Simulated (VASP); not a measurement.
# VSe2 with PBEsol + U: from relaxation to properties, part 8 of 15

What structure does VSe2 take at this level, and what are its properties? The start is a computed cell from the Materials Project.

VASP 6.6.1, plane waves and PAW; the level of theory is named at each step.

Still holding for the runs below: The magnetic order comes from the search above, where another run lay slightly lower; longer or canted patterns were not tried. The cell is doubled for it, so bands and modes from the zone boundary of the chemical cell fold onto Γ and the labels are those of the larger cell.

So far, largest spin moment in the PAW sphere (μB): step 2 (magnetic order: ferromagnetic) 1.42; step 3 (magnetic order: antiferromagnetic, q = (0, 0, 1/2)) 1.42; step 4 (magnetic order: antiferromagnetic, q = (1/2, 1/2, 1/2)) 1.42; step 5 (magnetic order: antiferromagnetic, q = (1/2, 1/2, 0)) 1.43; step 7 (full relaxation (PBEsol + U)) 1.46.

## 10. Bands along the symmetry lines (PBEsol + U)

Level of this step: PBEsol, DFT+U (V d 5 eV), spin-polarised from an antiferromagnetic start; plane waves and PAW (V_sv, Se) (VASP).

The mesh alone shows little of the dispersion and can miss band extrema, so KPOINTS_OPT adds a path through the symmetry points after the self-consistent cycle.

Input file INCAR:

```
SYSTEM = VSe2
PREC = Accurate
ENCUT = 400
EDIFF = 1E-06
NELM = 100
ISMEAR = 0
SIGMA = 0.05
LREAL = .FALSE.
ALGO = Normal
GGA = PS
NBANDS = 44
ISPIN = 2
MAGMOM = 1.456 -1.456 0.068 -0.068 -0.068 0.068
LDAU = .TRUE.
LDAUTYPE = 2
LDAUL = 2 -1
LDAUU = 5 0
LDAUJ = 0 0
LDAUPRINT = 1
LASPH = .TRUE.
LMAXMIX = 4
LORBIT = 11
LWAVE = .FALSE.
LCHARG = .FALSE.
KPAR = 8
```

Input file POSCAR:

```
VSe2
1.0
    6.9527219935     -0.0716169525      0.0353403117
    1.7071694482      2.9569042215      0.0000000000
    3.5080823158     -0.0541227883      6.1908409255
V Se
2 4
Direct
    0.0000000000      0.0000000000      0.0000000000
    0.5000000000      0.0000000000      0.0000000000
    0.7951114579      0.3302464100      0.7492842642
    0.2951114579      0.3302464100      0.7492842642
    0.7048885421      0.6697535900      0.2507157358
    0.2048885421      0.6697535900      0.2507157358
```

Input file KPOINTS:

```
Automatic mesh
0
Gamma
9 9 9
0 0 0
```

Input file KPOINTS_OPT:

```
Line mode
16
Line-mode
Reciprocal
 -0.50000000  -0.50000000  -0.50000000 X
  0.00000000   0.00000000   0.00000000 GAMMA

  0.00000000   0.00000000   0.00000000 GAMMA
  0.50000000   0.00000000   0.50000000 Y

  0.00000000  -0.50000000   0.00000000 L
  0.00000000   0.00000000   0.00000000 GAMMA

  0.00000000   0.00000000   0.00000000 GAMMA
 -0.50000000   0.00000000   0.00000000 Z

 -1.00000000  -0.50000000  -0.50000000 N
  0.00000000   0.00000000   0.00000000 GAMMA

  0.00000000   0.00000000   0.00000000 GAMMA
  0.00000000   0.00000000   0.50000000 M

 -0.50000000  -0.50000000   0.00000000 R
  0.00000000   0.00000000   0.00000000 GAMMA
```

The projector-augmented-wave data sets are V_sv and Se (PBE family, release 64).

Run with:

```console
> mpirun -np 8 vasp_std
```

The program printed:

```text
[... set-up lines as in an earlier step ...]
 entering main loop
       N       E                     dE             d eps       ncg     rms          rms(c)
DAV:   1     0.421736317026E+03    0.42174E+03   -0.21085E+04 39928   0.889E+02
DAV:   2    -0.778293891766E+01   -0.42952E+03   -0.40460E+03 38972   0.283E+02
DAV:   3    -0.365253811778E+02   -0.28742E+02   -0.28175E+02 43780   0.732E+01
DAV:   4    -0.369801140714E+02   -0.45473E+00   -0.45390E+00 42196   0.924E+00
DAV:   5    -0.369831569356E+02   -0.30429E-02   -0.30422E-02 42456   0.885E-01    0.282E+01
DAV:   6    -0.410421342780E+02   -0.40590E+01   -0.38862E+01 38880   0.495E+01    0.390E+01
DAV:   7    -0.303877128021E+02    0.10654E+02   -0.61141E+01 40552   0.545E+01    0.122E+01
DAV:   8    -0.293106793551E+02    0.10770E+01   -0.53623E+00 38972   0.101E+01    0.511E+00
DAV:   9    -0.296917226529E+02   -0.38104E+00   -0.24413E+00 41648   0.466E+00    0.333E+00
DAV:  10    -0.298993791422E+02   -0.20766E+00   -0.31475E-01 39612   0.281E+00    0.210E+00
DAV:  11    -0.300198662333E+02   -0.12049E+00   -0.86840E-02 40196   0.188E+00    0.929E-01
DAV:  12    -0.300577471768E+02   -0.37881E-01   -0.27730E-02 43244   0.922E-01    0.585E-01
DAV:  13    -0.300723412880E+02   -0.14594E-01   -0.11995E-02 42312   0.579E-01    0.377E-01
DAV:  14    -0.300797610657E+02   -0.74198E-02   -0.12888E-02 44348   0.613E-01    0.255E-01
DAV:  15    -0.300812597654E+02   -0.14987E-02   -0.18737E-03 38876   0.271E-01    0.115E-01
DAV:  16    -0.300821675748E+02   -0.90781E-03   -0.16536E-03 41236   0.247E-01    0.118E-01
DAV:  17    -0.300827622131E+02   -0.59464E-03   -0.47375E-04 39596   0.148E-01    0.899E-02
DAV:  18    -0.300831025934E+02   -0.34038E-03   -0.41745E-04 42160   0.110E-01    0.737E-02
DAV:  19    -0.300836697129E+02   -0.56712E-03   -0.14121E-03 41836   0.194E-01    0.570E-02
DAV:  20    -0.300842436532E+02   -0.57394E-03   -0.24866E-03 42220   0.251E-01    0.482E-02
DAV:  21    -0.300846439118E+02   -0.40026E-03   -0.25370E-03 42680   0.260E-01    0.411E-02
DAV:  22    -0.300847986430E+02   -0.15473E-03   -0.77345E-04 44252   0.131E-01    0.324E-02
DAV:  23    -0.300848453140E+02   -0.46671E-04   -0.46905E-05 41768   0.347E-02    0.186E-02
DAV:  24    -0.300848757059E+02   -0.30392E-04   -0.15059E-04 45556   0.708E-02    0.103E-02
DAV:  25    -0.300848887461E+02   -0.13040E-04   -0.94245E-05 44848   0.494E-02    0.623E-03
DAV:  26    -0.300848921046E+02   -0.33586E-05   -0.13731E-05 39776   0.180E-02    0.416E-03
DAV:  27    -0.300848934187E+02   -0.13140E-05   -0.66119E-06 35292   0.154E-02    0.210E-03
DAV:  28    -0.300848936044E+02   -0.18572E-06   -0.20044E-06 28288   0.754E-03
   1 F= -.30084894E+02 E0= -.30084201E+02  d E =-.138612E-02  mag=    -0.0000
 Start KPOINTS_OPT (optional k-point list driver)
k-point batch [1-112\112]
       N       E                     dE             ncg
DAV:   1    -0.149099776548E+05   -0.88726E+05    21992
DAV:   2    -0.626348112812E+05   -0.47725E+05    21932
DAV:   3    -0.654906854628E+05   -0.28559E+04    23784
DAV:   4    -0.655336904725E+05   -0.43005E+02    22204
DAV:   5    -0.655339694616E+05   -0.27899E+00    22844
DAV:   6    -0.655339727068E+05   -0.32452E-02    22776
DAV:   7    -0.655339727629E+05   -0.56123E-04    22516
DAV:   8    -0.655339727642E+05   -0.12297E-05    16464
DAV:   9    -0.655339727643E+05   -0.17836E-06    13856
```

Wall time 4.3 min (8 MPI ranks of Intel Xeon 6975P-C (Granite Rapids), shared host); peak memory 14 GiB; 34 min of CPU time.

From OUTCAR (step 10):

```text
   k-points           NKPTS =    205   k-points in BZ     NKDIM =    205   number of bands    NBANDS=     44

   NELECT =      50.0000    total number of electrons

atom =   1  type =  1  l = 2

 onsite density matrix

spin component  1

  0.3594 -0.0702  0.1940 -0.0050 -0.0761
 -0.0702  0.3698 -0.0650 -0.0352 -0.0860
  0.1940 -0.0650  0.7435  0.1127 -0.1120
 -0.0050 -0.0352  0.1127  0.4105 -0.0702
 -0.0761 -0.0860 -0.1120 -0.0702  0.2715

spin component  2

 occupancies and eigenvectors

  o =  0.0405  v =  0.0000  0.0000  0.0000  0.0000  0.0000 -0.3283  0.1103 -0.8987 -0.1910  0.1895      0.0000  0.0000  0.0000  0.0000  0.0000  0.0000  0.0000  0.0000  0.0000  0.0000
  o =  0.0635  v =  0.0000  0.0000  0.0000  0.0000  0.0000  0.6146 -0.2770 -0.4353  0.4798 -0.3548      0.0000  0.0000  0.0000  0.0000  0.0000  0.0000  0.0000  0.0000  0.0000  0.0000
  o =  0.0685  v =  0.0000  0.0000  0.0000  0.0000  0.0000  0.4285  0.4462 -0.0000  0.2576  0.7422      0.0000  0.0000  0.0000  0.0000  0.0000  0.0000  0.0000  0.0000  0.0000  0.0000
  o =  0.1481  v = -0.4233 -0.4608  0.0000 -0.2661 -0.7332  0.0000  0.0000  0.0000  0.0000  0.0000      0.0000  0.0000  0.0000  0.0000  0.0000  0.0000  0.0000  0.0000  0.0000  0.0000
  o =  0.2599  v =  0.0000  0.0000  0.0000  0.0000  0.0000  0.5143  0.4014 -0.0535 -0.6952 -0.2969      0.0000  0.0000  0.0000  0.0000  0.0000  0.0000  0.0000  0.0000  0.0000  0.0000
  o =  0.2862  v =  0.7354 -0.1111 -0.4792  0.1924 -0.4246  0.0000  0.0000  0.0000  0.0000  0.0000      0.0000  0.0000  0.0000  0.0000  0.0000  0.0000  0.0000  0.0000  0.0000  0.0000
  o =  0.2868  v =  0.0000  0.0000  0.0000  0.0000  0.0000 -0.2576  0.7422 -0.0000  0.4285 -0.4462      0.0000  0.0000  0.0000  0.0000  0.0000  0.0000  0.0000  0.0000  0.0000  0.0000
  o =  0.3987  v = -0.2812 -0.4676 -0.1419  0.8098  0.1623  0.0000  0.0000  0.0000  0.0000  0.0000      0.0000  0.0000  0.0000  0.0000  0.0000  0.0000  0.0000  0.0000  0.0000  0.0000
  o =  0.4290  v =  0.2661 -0.7332 -0.0000 -0.4233  0.4608  0.0000  0.0000  0.0000  0.0000  0.0000      0.0000  0.0000  0.0000  0.0000  0.0000  0.0000  0.0000  0.0000  0.0000  0.0000
  o =  0.8927  v = -0.3608  0.1380 -0.8662 -0.2391  0.2083  0.0000  0.0000  0.0000  0.0000  0.0000      0.0000  0.0000  0.0000  0.0000  0.0000  0.0000  0.0000  0.0000  0.0000  0.0000

atom =   2  type =  1  l = 2

 onsite density matrix

spin component  1

spin component  2

 occupancies and eigenvectors

  o =  0.0405  v = -0.3283  0.1103 -0.8987 -0.1910  0.1895  0.0000  0.0000  0.0000  0.0000  0.0000      0.0000  0.0000  0.0000  0.0000  0.0000  0.0000  0.0000  0.0000  0.0000  0.0000
  o =  0.0635  v =  0.6146 -0.2770 -0.4353  0.4798 -0.3548  0.0000  0.0000  0.0000  0.0000  0.0000      0.0000  0.0000  0.0000  0.0000  0.0000  0.0000  0.0000  0.0000  0.0000  0.0000
  o =  0.0685  v =  0.4285  0.4462 -0.0000  0.2576  0.7422  0.0000  0.0000  0.0000  0.0000  0.0000      0.0000  0.0000  0.0000  0.0000  0.0000  0.0000  0.0000  0.0000  0.0000  0.0000
  o =  0.1481  v =  0.0000  0.0000  0.0000  0.0000  0.0000 -0.4233 -0.4608  0.0000 -0.2661 -0.7332      0.0000  0.0000  0.0000  0.0000  0.0000  0.0000  0.0000  0.0000  0.0000  0.0000
  o =  0.2599  v =  0.5143  0.4014 -0.0535 -0.6952 -0.2969  0.0000  0.0000  0.0000  0.0000  0.0000      0.0000  0.0000  0.0000  0.0000  0.0000  0.0000  0.0000  0.0000  0.0000  0.0000
  o =  0.2862  v =  0.0000  0.0000  0.0000  0.0000  0.0000  0.7354 -0.1111 -0.4792  0.1924 -0.4246      0.0000  0.0000  0.0000  0.0000  0.0000  0.0000  0.0000  0.0000  0.0000  0.0000
  o =  0.2868  v = -0.2576  0.7422 -0.0000  0.4285 -0.4462  0.0000  0.0000  0.0000  0.0000  0.0000      0.0000  0.0000  0.0000  0.0000  0.0000  0.0000  0.0000  0.0000  0.0000  0.0000
  o =  0.3987  v =  0.0000  0.0000  0.0000  0.0000  0.0000 -0.2812 -0.4676 -0.1419  0.8098  0.1623      0.0000  0.0000  0.0000  0.0000  0.0000  0.0000  0.0000  0.0000  0.0000  0.0000
  o =  0.4290  v =  0.0000  0.0000  0.0000  0.0000  0.0000  0.2661 -0.7332 -0.0000 -0.4233  0.4608      0.0000  0.0000  0.0000  0.0000  0.0000  0.0000  0.0000  0.0000  0.0000  0.0000
  o =  0.8927  v =  0.0000  0.0000  0.0000  0.0000  0.0000 -0.3608  0.1380 -0.8662 -0.2391  0.2083      0.0000  0.0000  0.0000  0.0000  0.0000  0.0000  0.0000  0.0000  0.0000  0.0000

 E-fermi :   4.6065

 spin component 1
 k-point     1 :       0.0000    0.0000    0.0000
  band No.  band energies     occupation
    ...
     20       2.9535      1.00000
     21       3.1904      1.00000
     22       3.8398      1.00000
     23       3.9801      1.00000
     24       4.5543      0.93012
     25       5.2018      0.00000
     26       5.2574      0.00000
     27       5.4404      0.00000
     28       5.9427      0.00000
     29       6.3092      0.00000
    ...

 k-point     2 :       0.1111    0.0000    0.0000
  band No.  band energies     occupation
    ...
     20       2.8232      1.00000
     21       3.0815      1.00000
     22       3.8209      1.00000
     23       4.0123      1.00000
     24       4.5057      0.99781
     25       4.9801      0.00000
     26       5.0022      0.00000
     27       5.5795      0.00000
     28       5.9883      0.00000
     29       6.3844      0.00000
    ...

  Total        0.0476099      0.0310179     -0.0084043     -0.0143692     -0.0005910      0.0015248
  in kB        0.5975135      0.3892798     -0.1054760     -0.1803357     -0.0074175      0.0191364
  external PRESSURE =       0.2937724 kB  Pullay stress =       0.0000000 kB

 POSITION                                       TOTAL-FORCE (eV/Angst)
 -----------------------------------------------------------------------------------
      0.00000      0.00000      0.00000         0.000000     -0.000000      0.000000
      3.47636     -0.03581      0.01767         0.000000     -0.000000     -0.000000
      8.72053      0.87901      4.66680         0.007101     -0.004100     -0.002881
      5.24417      0.91482      4.64913         0.007101     -0.004100     -0.002881
      6.92381      1.91635      1.57705        -0.007101      0.004100      0.002881
      3.44745      1.95215      1.55938        -0.007101      0.004100      0.002881
 -----------------------------------------------------------------------------------
    total drift:                                0.000000      0.000000      0.000000

  FREE ENERGIE OF THE ION-ELECTRON SYSTEM (eV)
  ---------------------------------------------------
  free  energy   TOTEN  =       -30.0848936044 eV

  energy  without entropy=      -30.0835074822  energy(sigma->0) =      -30.08420054

[... 11 parts as in an earlier step ...]

[... 7 further parts left out ...]
```

Spin-orbit coupling is off here; it would split degenerate levels.

Numbers from this step:

* bands: 44
* pressure: 0.02938 GPa

Both spin channels agree. Electronic bands along the path, in eV, zero at the Fermi level; # counts the bands kept:

```csv
point,#10,#11,#12,#13,#14,#15,#16,#17
X,-2.48,-2.00,-1.76,-1.73,0.58,1.02,1.73,2.01
Γ,-0.77,-0.63,-0.05,0.60,0.65,0.83,1.34,1.70
Y,-0.68,-0.64,-0.51,-0.34,-0.32,1.24,1.29,1.61
jump to L,-1.81,-1.43,-1.31,-1.02,0.26,0.53,1.60,2.03
Γ,-0.77,-0.63,-0.05,0.60,0.65,0.83,1.34,1.70
Z,-1.37,-0.90,-0.85,-0.54,-0.34,1.22,1.49,2.25
jump to N,-1.81,-1.43,-1.31,-1.02,0.26,0.53,1.60,2.03
Γ,-0.77,-0.63,-0.05,0.60,0.65,0.83,1.34,1.70
M,-1.52,-1.06,-0.38,0.52,0.59,0.65,1.58,1.78
jump to R,-2.48,-2.00,-1.76,-1.73,0.58,1.02,1.73,2.01
Γ,-0.77,-0.63,-0.05,0.60,0.65,0.83,1.34,1.70
```

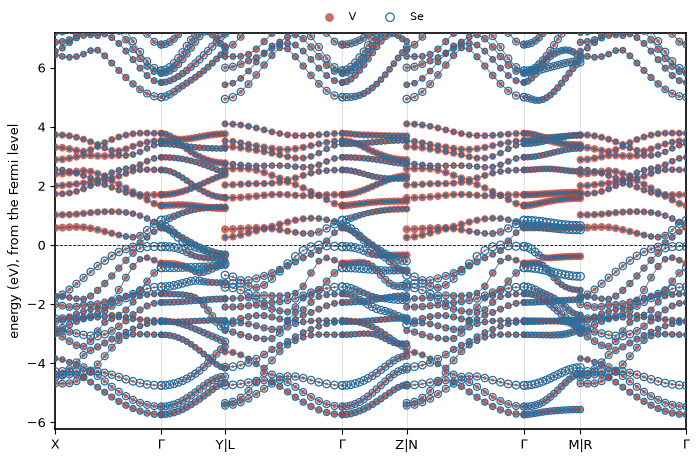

Electronic bands along the path; dots are coloured as in the legend, and their area grows with the weight.

There is no gap at this level.

(Part 8 of 15 ends here.)

[Lines on the potential files, build, host, timing and source positions are cut from VASP's logs without a mark.]

[Logs are printed without paths, hosts, clocks, repeated set-up lines and the standing remarks that a program may print on its own settings, such as how far it seeks lower states.]

[Hosts, paths, dates, database ids (printed as entryN), source tags and the programs' standing remarks are cut or masked in the printed files.]

[A measured line is paired with the nearest computed mode of its activity, which favours agreement.]

[In band tables of VASP the shares of atoms and orbitals are scaled to a sum of 1 inside the atoms' spheres.]
